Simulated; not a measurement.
## Run report: LiAl₁₆, geometry relaxation (part 1 of 3)

LiAl₁₆ (slab, 17 atoms in the cell), computed with DFT PBE+D3(BJ), scalar-relativistic, plane waves, PAW, no spin polarisation.

The structure derives from an entry of the Crystallography Open Database. The input holds or restrains some coordinates. Forces given for the steps count only the free coordinates. It belongs to a series of runs on one base structure; here: Li put near a bridge Al-Al site. Figures and captions count atoms from 1; the log counts them from 0 in places.

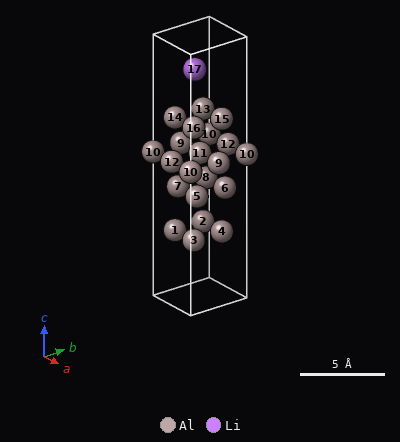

**Figure 1.** The structure as given in the input (spheres-only view of the cell of the calculation, with the vacuum cut short, seen slightly off an axis; atoms are numbered from 1 in the order of the input). An atom can appear more than once, as a periodic image.

**Input file**
```yaml
crystal:
  lattice:
    - [5.6324246419, 0.0, 0.0]
    - [-2.816212321, 4.8778228248, 0.0]
    - [0.0, 0.0, 25.8982831937]
  atoms:
    - { symbol: Al, position: [0.3333333333, 0.1666666667, 0.3282070837] }
    - { symbol: Al, position: [0.3333333333, 0.6666666667, 0.3282070837] }
    - { symbol: Al, position: [0.8333333333, 0.1666666667, 0.3282070837] }
    - { symbol: Al, position: [0.8333333333, 0.6666666667, 0.3282070837] }
    - { symbol: Al, position: [0.6666666667, 0.3333333333, 0.4169939626] }
    - { symbol: Al, position: [0.6666666667, 0.8333333333, 0.4169939626] }
    - { symbol: Al, position: [0.1666666667, 0.3333333333, 0.4169939626] }
    - { symbol: Al, position: [0.1666666667, 0.8333333333, 0.4169939626] }
    - { symbol: Al, position: [0.0, 0.5, 0.5052662663] }
    - { symbol: Al, position: [0.0, 0.0, 0.5052662663] }
    - { symbol: Al, position: [0.5, 0.5, 0.5052662663] }
    - { symbol: Al, position: [0.5, 0.0, 0.5052662663] }
    - { symbol: Al, position: [0.3333333333, 0.6666666667, 0.5952215343] }
    - { symbol: Al, position: [0.3333333333, 0.1666666667, 0.5952215343] }
    - { symbol: Al, position: [0.8333333333, 0.6666666667, 0.5952215343] }
    - { symbol: Al, position: [0.8333333333, 0.1666666667, 0.5952215343] }
    - { symbol: Li, position: [0.0975736054, 0.673841999, 0.6763079903] }
basis:
  ecutwfc: 420
kpoints:
  mp_grid: { grid: [6, 6, 1] }
hamiltonian:
  xc: pbe
  dispersion: d3bj
scf:
  occupations: { method: gaussian, width: 0.1 }
output:
  forces: true
  eigenvalues: true
  write_density: true
  write_potential: true
  elf: true
  volumetric_format: npy
relax:
  adjacent_minimum: "off"
  f_tol: 0.02
  max_steps: 70
  constraints: [{ sites: [0, 1, 2, 3, 4, 5, 6, 7] }]
efield:
  axis: 3
  dipole_correction: true
  ramp_width: 0.04
```

Run as:
```bash
dft run input.yaml --threads 4 --pin off --max-ram 10240MiB --backend cpu --events-out ev --progress --plain --runs-dir out
```

**The program's output**
```
Engine: dft, aarch64-unknown-linux-gnu
Pseudopotentials: kind: paw
Pseudopotential: Al, paw, valence charge 3, recommended cutoff 420 eV (normal), Al.paw
Pseudopotential: Li, paw, valence charge 3, recommended cutoff 420 eV (normal), Li.paw
Functional definition: PBE
  parameter kappa = 0.804
  parameter beta = 0.06672455060314922
  exchange = pbe_x(kappa = kappa, mu = beta*pi^2/3)
  correlation = pbe_c(beta = beta)
Crystal: 17 atoms, lattice volume = 711.529 Å³
Basis set: ecut = 420 eV, 13899 PW (Γ), exchange–correlation on 80×80×360 points (8 copies of the dense FFT grid, shifted against one another)
Bands: 43, of which v1, the nominal top of the filled ones, is band 26 counted from 1 (25 counted from 0)
Symmetry: 1 space group operations
Space group: P1 (ITA 1), of the structure as read, at distance tolerance 8.9e-5 Å
k-points: 20 of 36 (time reversal used)
Non-local potential: Al, projectors of the file, l = 0: 2, l = 1: 2, l = 2: 1
Non-local potential: Li, projectors of the file, l = 0: 3, l = 1: 2, l = 2: 1
PAW form: soft (Blöchl's): semilocal exchange-correlation on the pseudo side does not see the compensation charge
PAW one-centre angular grid: Al, 110 points (default); XC on 64 Gauss nodes
PAW one-centre angular grid: Li, 110 points (default); XC on 64 Gauss nodes
Initial density: superposition of atomic densities (neutral atoms: chi_scale 0, normalization atom), corrected by the library's trained network
Initial wavefunctions: pseudopotential atomic-orbital guess
Functional: x = pbe(κ = 0.804, μ = 0.2195149727645171), c = pbe(β = 0.06672455060314922)
SCF iter   1: F=—  HF=-8806.159737 eV  |F-HF|=—  |Δ(HF+E_count)|=         —  Δρ=1.56e-3  dr2=2.08e-1  ethr=1.77e-3  p=0.314 e·Å  D=8.00e-2 V/Å  ΔV_dip=-2.07 eV  dr2_dipole=8.49e-2  V_vac-E_F(+/−)=1.93/4.00 eV  ⟨swp⟩=19.8  Hψ=7530  notcnv=0  defer=5
efield: sawtooth ramp at fractional position 0.9823 (placed from the atoms, in the widest stretch of the axis that holds none; the zero of the levels goes with the place), width 0.0400; the density the first Hamiltonian is built on has a dipole p = 0.314 e·Å; the dipole correction subtracts the counter field D = 8.00e-2 V/Å, which shifts the + side's vacuum level by -2.07 eV against the − side's; the planar-averaged density in the ramp window peaks in size at 1.0e-5 e/Å³
preconditioner: auto → LDOS  [insulator: Δε(μ)=0.188 eV  Ē_g=6.232 eV  σ=0.100 eV  W_gap=0.66  n_scr=68 (ndim 8)  ℏωp=9.7 eV  f_vac=0.510  D(μ)=5.79/eV (n_scr^D=10)  ε∞_Penn≈3.4  β→1.0]
SCF iter   2: F=—  HF=-8806.142434 eV  |F-HF|=—  |Δ(HF+E_count)|=   1.73e-2  Δρ=8.34e-4  dr2=3.77e-2  ethr=4.08e-4  p=0.296 e·Å  D=7.52e-2 V/Å  ΔV_dip=-1.95 eV  dr2_dipole=3.02e-3  V_vac-E_F(+/−)=2.06/4.01 eV  ⟨swp⟩=2.3  Hψ=1415  notcnv=0  defer=120
SCF iter   3: F=—  HF=-8806.140888 eV  |F-HF|=—  |Δ(HF+E_count)|=   1.55e-3  Δρ=2.82e-4  dr2=4.37e-3  ethr=7.39e-5  p=0.293 e·Å  D=7.45e-2 V/Å  ΔV_dip=-1.93 eV  dr2_dipole=8.73e-4  V_vac-E_F(+/−)=2.09/4.02 eV  ⟨swp⟩=2.4  Hψ=1220  notcnv=0  defer=120
SCF iter   4: F=—  HF=-8806.140726 eV  |F-HF|=—  |Δ(HF+E_count)|=   1.62e-4  Δρ=8.25e-5  dr2=6.44e-4  ethr=8.57e-6  p=0.291 e·Å  D=7.40e-2 V/Å  ΔV_dip=-1.92 eV  dr2_dipole=3.48e-4  V_vac-E_F(+/−)=2.10/4.01 eV  ⟨swp⟩=2.5  Hψ=1296  notcnv=0  defer=97
SCF iter   5: F=—  HF=-8806.140703 eV  |F-HF|=—  |Δ(HF+E_count)|=   2.24e-5  Δρ=2.25e-5  dr2=5.34e-5  ethr=1.26e-6  p=0.289 e·Å  D=7.35e-2 V/Å  ΔV_dip=-1.90 eV  dr2_dipole=2.11e-5  V_vac-E_F(+/−)=2.10/4.01 eV  ⟨swp⟩=2.1  Hψ=891  notcnv=0  defer=97
SCF iter   6: F=-8806.140703 eV  HF=-8806.140706 eV  |F-HF|=2.49e-6  |Δ(HF+E_count)|=   2.34e-6  Δρ=6.80e-6  dr2=2.87e-6  ethr=1.96e-8  p=0.289 e·Å  D=7.34e-2 V/Å  ΔV_dip=-1.90 eV  dr2_dipole=1.12e-6  V_vac-E_F(+/−)=2.11/4.01 eV  ⟨swp⟩=34.0  Hψ=10615  notcnv=0
SCF 1 converged in 6 iterations: F = -8806.140703 eV  dr2 = 2.87e-6
  Residual-converged pass: ⟨swp⟩=1.3  Hψ=954  notcnv=0  max |occ|·‖R‖ = 7.0e-9 eV (tolerance 1.0e-8 eV)  dr2=2.87e-6  dr2_onsite=7.19e-9  max |Δocc| = 9.2e-13
  greatest PAW one-centre occupation: 1.000 electrons in one spin orbital (limit 2), on the Li atom at site 16 (counted from 0), in its partial waves of l = 0
relax step   1: F+E_penalty+E_count = -8806.14070302 eV  Δ(F+E_penalty+E_count) = +0.000e0 eV  max|allowed force component| = 5.046e-1 eV/Å  Δτ_max = 0.0000 Å  (6 SCF iters, dr2 threshold 1.00e-5 eV, accepted)
Initial density: handed on by an earlier stage of this run
Initial wavefunctions: those handed on with the density
iter 1 solved again at ethr=1.42e-4 eV; its pass at ethr=3.10e-3 eV (dr2=7.22e-2 eV) is discarded
SCF iter   1: F=—  HF=-8806.220371 eV  |F-HF|=—  |Δ(HF+E_count)|=         —  Δρ=1.23e-3  dr2=4.72e-2  ethr=1.42e-4  p=0.289 e·Å  D=7.34e-2 V/Å  ΔV_dip=-1.90 eV  dr2_dipole=6.69e-3  V_vac-E_F(+/−)=2.11/4.01 eV  ⟨swp⟩=1.1  Hψ=3089  notcnv=0  defer=184
efield: sawtooth ramp at fractional position 0.9823 (handed on by an earlier solve), width 0.0400; the density the first Hamiltonian is built on has a dipole p = 0.289 e·Å; the dipole correction subtracts the counter field D = 7.34e-2 V/Å, which shifts the + side's vacuum level by -1.90 eV against the − side's; the planar-averaged density in the ramp window peaks in size at 2.8e-7 e/Å³
preconditioner: auto → LDOS  [insulator: Δε(μ)=0.176 eV  Ē_g=6.284 eV  σ=0.100 eV  W_gap=0.59  n_scr=68 (ndim 8)  ℏωp=9.7 eV  f_vac=0.508  D(μ)=5.32/eV (n_scr^D=8)  ε∞_Penn≈3.4  β→1.0]
SCF iter   2: F=—  HF=-8806.214894 eV  |F-HF|=—  |Δ(HF+E_count)|=   5.48e-3  Δρ=7.68e-4  dr2=2.87e-2  ethr=9.26e-5  p=0.294 e·Å  D=7.47e-2 V/Å  ΔV_dip=-1.94 eV  dr2_dipole=7.87e-3  V_vac-E_F(+/−)=2.08/4.01 eV  ⟨swp⟩=2.1  Hψ=1233  notcnv=0  defer=184
SCF iter   3: F=—  HF=-8806.211814 eV  |F-HF|=—  |Δ(HF+E_count)|=   3.08e-3  Δρ=1.43e-4  dr2=6.23e-4  ethr=5.62e-5  p=0.291 e·Å  D=7.39e-2 V/Å  ΔV_dip=-1.91 eV  dr2_dipole=1.26e-4  V_vac-E_F(+/−)=2.09/4.01 eV  ⟨swp⟩=2.1  Hψ=1062  notcnv=0  defer=184
SCF iter   4: F=—  HF=-8806.212013 eV  |F-HF|=—  |Δ(HF+E_count)|=   1.98e-4  Δρ=3.31e-5  dr2=5.34e-5  ethr=1.22e-6  p=0.290 e·Å  D=7.38e-2 V/Å  ΔV_dip=-1.91 eV  dr2_dipole=2.05e-5  V_vac-E_F(+/−)=2.10/4.01 eV  ⟨swp⟩=2.0  Hψ=1331  notcnv=0  defer=185
SCF iter   5: F=-8806.212019 eV  HF=-8806.212023 eV  |F-HF|=4.36e-6  |Δ(HF+E_count)|=   1.03e-5  Δρ=1.54e-5  dr2=8.48e-6  ethr=3.12e-8  p=0.290 e·Å  D=7.37e-2 V/Å  ΔV_dip=-1.91 eV  dr2_dipole=9.35e-7  V_vac-E_F(+/−)=2.10/4.01 eV  ⟨swp⟩=28.9  Hψ=10313  notcnv=0
SCF 2 converged in 5 iterations: F = -8806.212019 eV  dr2 = 8.48e-6
[... from here on the iterations of each SCF are left out, up to the last one ...]
  Residual-converged pass: ⟨swp⟩=1.2  Hψ=944  notcnv=0  max |occ|·‖R‖ = 7.1e-9 eV (tolerance 1.0e-8 eV)  dr2=8.48e-6  dr2_onsite=2.75e-8  max |Δocc| = 6.3e-11
relax step   2: F+E_penalty+E_count = -8806.21201856 eV  Δ(F+E_penalty+E_count) = -7.132e-2 eV  max|allowed force component| = 9.694e-2 eV/Å  Δτ_max = 0.1002 Å  (5 SCF iters, dr2 threshold 1.59e-5 eV, accepted)
efield: sawtooth ramp at fractional position 0.9823 (handed on by an earlier solve), width 0.0400; the density the first Hamiltonian is built on has a dipole p = 0.290 e·Å; the dipole correction subtracts the counter field D = 7.37e-2 V/Å, which shifts the + side's vacuum level by -1.91 eV against the − side's; the planar-averaged density in the ramp window peaks in size at 5.0e-7 e/Å³
preconditioner: auto → LDOS  [insulator: Δε(μ)=0.198 eV  Ē_g=6.277 eV  σ=0.100 eV  W_gap=0.59  n_scr=68 (ndim 8)  ℏωp=9.7 eV  f_vac=0.508  D(μ)=5.48/eV (n_scr^D=8)  ε∞_Penn≈3.4  β→1.0]
SCF 3 converged in 6 iterations: F = -8806.217988 eV  dr2 = 1.39e-7
relax step   3: F+E_penalty+E_count = -8806.21798807 eV  Δ(F+E_penalty+E_count) = -5.970e-3 eV  max|allowed force component| = 3.054e-2 eV/Å  Δτ_max = 0.0470 Å  (6 SCF iters, dr2 threshold 5.87e-7 eV, accepted)
efield: sawtooth ramp at fractional position 0.9823 (handed on by an earlier solve), width 0.0400; the density the first Hamiltonian is built on has a dipole p = 0.284 e·Å; the dipole correction subtracts the counter field D = 7.22e-2 V/Å, which shifts the + side's vacuum level by -1.87 eV against the − side's; the planar-averaged density in the ramp window peaks in size at 4.7e-7 e/Å³
preconditioner: auto → LDOS  [insulator: Δε(μ)=0.200 eV  Ē_g=6.283 eV  σ=0.100 eV  W_gap=0.59  n_scr=68 (ndim 8)  ℏωp=9.7 eV  f_vac=0.508  D(μ)=5.44/eV (n_scr^D=8)  ε∞_Penn≈3.4  β→1.0]
SCF 4 converged in 6 iterations: F = -8806.219616 eV  dr2 = 5.32e-8
relax step   4: F+E_penalty+E_count = -8806.21961648 eV  Δ(F+E_penalty+E_count) = -1.628e-3 eV  max|allowed force component| = 2.180e-2 eV/Å  Δτ_max = 0.0722 Å  (6 SCF iters, accepted)
efield: sawtooth ramp at fractional position 0.9823 (handed on by an earlier solve), width 0.0400; the density the first Hamiltonian is built on has a dipole p = 0.284 e·Å; the dipole correction subtracts the counter field D = 7.21e-2 V/Å, which shifts the + side's vacuum level by -1.87 eV against the − side's; the planar-averaged density in the ramp window peaks in size at 4.8e-7 e/Å³
preconditioner: auto → LDOS  [insulator: Δε(μ)=0.203 eV  Ē_g=6.283 eV  σ=0.100 eV  W_gap=0.58  n_scr=68 (ndim 8)  ℏωp=9.7 eV  f_vac=0.508  D(μ)=5.42/eV (n_scr^D=8)  ε∞_Penn≈3.4  β→1.0]
SCF 5 converged in 6 iterations: F = -8806.221045 eV  dr2 = 4.27e-8
relax step   5: F+E_penalty+E_count = -8806.22104488 eV  Δ(F+E_penalty+E_count) = -1.428e-3 eV  max|allowed force component| = 2.542e-2 eV/Å  Δτ_max = 0.0581 Å  (6 SCF iters, accepted)
efield: sawtooth ramp at fractional position 0.9823 (handed on by an earlier solve), width 0.0400; the density the first Hamiltonian is built on has a dipole p = 0.283 e·Å; the dipole correction subtracts the counter field D = 7.20e-2 V/Å, which shifts the + side's vacuum level by -1.86 eV against the − side's; the planar-averaged density in the ramp window peaks in size at 5.0e-7 e/Å³
preconditioner: auto → LDOS  [insulator: Δε(μ)=0.203 eV  Ē_g=6.286 eV  σ=0.100 eV  W_gap=0.57  n_scr=68 (ndim 8)  ℏωp=9.7 eV  f_vac=0.509  D(μ)=5.39/eV (n_scr^D=8)  ε∞_Penn≈3.4  β→1.0]
SCF 6 converged in 7 iterations: F = -8806.226790 eV  dr2 = 5.61e-8
relax step   6: F+E_penalty+E_count = -8806.22678962 eV  Δ(F+E_penalty+E_count) = -5.745e-3 eV  max|allowed force component| = 3.431e-2 eV/Å  Δτ_max = 0.1960 Å  (7 SCF iters, accepted)
efield: sawtooth ramp at fractional position 0.9823 (handed on by an earlier solve), width 0.0400; the density the first Hamiltonian is built on has a dipole p = 0.282 e·Å; the dipole correction subtracts the counter field D = 7.18e-2 V/Å, which shifts the + side's vacuum level by -1.86 eV against the − side's; the planar-averaged density in the ramp window peaks in size at 4.9e-7 e/Å³
preconditioner: auto → LDOS  [insulator: Δε(μ)=0.202 eV  Ē_g=6.289 eV  σ=0.100 eV  W_gap=0.56  n_scr=68 (ndim 8)  ℏωp=9.7 eV  f_vac=0.509  D(μ)=5.34/eV (n_scr^D=8)  ε∞_Penn≈3.4  β→1.0]
SCF 7 converged in 8 iterations: F = -8806.233548 eV  dr2 = 2.95e-8
relax step   7: F+E_penalty+E_count = -8806.23354813 eV  Δ(F+E_penalty+E_count) = -6.759e-3 eV  max|allowed force component| = 5.307e-2 eV/Å  Δτ_max = 0.1950 Å  (8 SCF iters, dr2 threshold 1.18e-6 eV, accepted)
efield: sawtooth ramp at fractional position 0.9823 (handed on by an earlier solve), width 0.0400; the density the first Hamiltonian is built on has a dipole p = 0.282 e·Å; the dipole correction subtracts the counter field D = 7.18e-2 V/Å, which shifts the + side's vacuum level by -1.86 eV against the − side's; the planar-averaged density in the ramp window peaks in size at 4.7e-7 e/Å³
preconditioner: auto → LDOS  [insulator: Δε(μ)=0.200 eV  Ē_g=6.292 eV  σ=0.100 eV  W_gap=0.57  n_scr=68 (ndim 8)  ℏωp=9.7 eV  f_vac=0.509  D(μ)=5.29/eV (n_scr^D=8)  ε∞_Penn≈3.4  β→1.0]
SCF 8 converged in 6 iterations: F = -8806.241178 eV  dr2 = 1.07e-6
```

Time and hardware: the PBE+D3(BJ) relaxation behind this (17 atoms in its input) took 3.5 min of wall time on 4 threads of Arm Neoverse V2, with a peak memory of 1.4 GiB. The host was shared with other jobs. The program was a development build.
